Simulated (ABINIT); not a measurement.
# Lattice vibrations of cubic BN along high-symmetry lines

BN (space group F4̄3m, No. 216), with a = 3.582 Å. Frequencies computed with LDA in ABINIT by linear response on a 4 × 4 × 4 mesh of wavevectors (a plane-wave cutoff of 980 eV and 12 × 12 × 12 k-points), at the computed lattice constants.

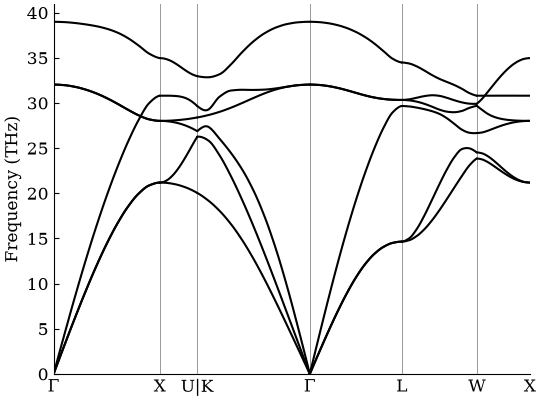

The primitive cell holds two atoms, which makes six branches: three acoustic ones and three optical ones. The highest frequency on these lines is 38.99 THz, at Γ. Along Γ–X, for example, the two lowest branches coincide: they are the transverse acoustic pair, which reaches 21.19 THz at X. The slopes of the acoustic branches next to Γ give speeds of sound towards X of 11.2 km/s for the two transverse waves and 15.4 km/s for the longitudinal one.

| point | frequencies (THz) |
| --- | --- |
| Γ | 0.00 (3×), 32.04 (2×), 38.99 |
| X | 21.19 (2×), 28.02 (2×), 30.81, 34.97 |
| U, K | 20.04, 26.27, 26.89, 28.40, 29.66, 32.97 |
| L | 14.65 (2×), 29.67, 30.34 (2×), 34.49 |
| W | 23.85, 24.53, 26.68, 29.69, 29.91, 30.81 |

Measured cost of this study's runs, whether or not they are used above (ABINIT, LDA, BN, 2 atoms, k-mesh 12×12×12, cutoff 36 Ha), on shared hosts:

| run | q-mesh | hardware | wall time |
| --- | --- | --- | --- |
| single point | – | 16 MPI ranks of Arm Neoverse V2 | 2.2 s |
| phonons by linear response | 4×4×4 | 16 MPI ranks of Arm Neoverse V2 | 5.1 min |
| phonon dispersion | 4×4×4 | 1 thread of Arm Neoverse V2 | 0.69 s |

Each time is that of one step. Some steps read the files of earlier runs, which need not all be listed here.
